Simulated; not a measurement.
# Li(111) seen layer by layer

A slab of Li (space group Im3̄m) with (111) faces, 18 atomic planes thick (a = 4.963 Å in the plane). The left map weighs each state by its share in the outer layers of one face and the vacuum above them, the right one by its share in a slice in the middle. Calculated with the PBEsol functional (a plane-wave cutoff of 420 eV and 12 × 12 × 1 k-points). Zero is the Fermi level.

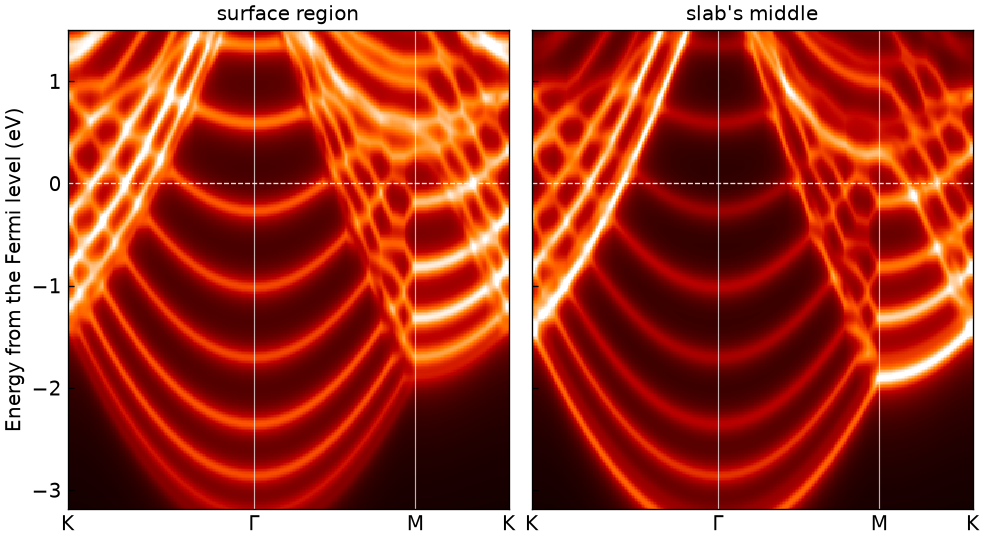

The most surface-bound level at the labelled points is the one at 1.21 eV at K, with 69 % of its weight in the two outer regions.

| point | energy (eV) | weight in the two outer regions (%) | weight in the middle region (%) |
| --- | --- | --- | --- |
| K | 1.21 | 69 | 6 |

A surface state looks like this in a slab calculation. For comparison, half of all levels shown have more than 41 % of their weight in the outer regions and more than 24 % in the middle one.

Bulk bands come out as bundles of lines, one for each standing wave across the film, where a thick crystal would show a filled area. For this picture levels are drawn 180 meV wide (full width at half height), and joined by number between the computed points, so a crossing can look like a narrow gap; bright means much weight. Each panel has its own colour scale. Spin–orbit coupling is left out.

Measured cost: 32 s on 4 threads of Arm Neoverse V1, shared host (SCF, states at listed k-points, fields at the nuclei and DOS, PBEsol, Li, 18 atoms, k-mesh 12×12×1, cutoff 420 eV).
